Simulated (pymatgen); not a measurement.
# LiB₃ with part of its Li replaced by Rb

LiB₃ (space group P4/mmm, No. 123), a = 4.122 Å and c = 4.359 Å (computed by DFT). Kinematic patterns for Ag Kα radiation (0.5609 Å), with 5 %, 20 % and 30 % of the Li atoms replaced at random by Rb. Each pattern is scaled to its strongest line.

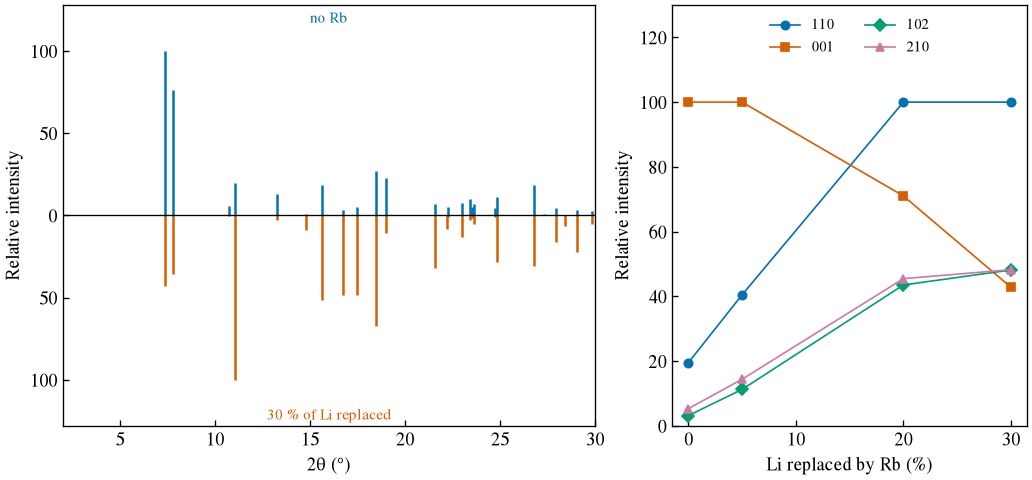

(110) at 11.04° changes most, from 20 % of the strongest line to 100 %. Rb has 37 electrons, Li 3, so the site scatters X-rays more strongly, and lines in which it adds to or cancels the other atoms grow or fade. The cell was kept fixed, so the lines stay where they are; in a real solid solution the lattice constants would change too and shift them. The run says nothing on whether this crystal structure is the stable one.

Wall times of the underlying runs (pymatgen, X-ray powder pattern, LiB3): 3 runs, 1.4 s each, on 1 thread of Arm Neoverse V1, shared host.
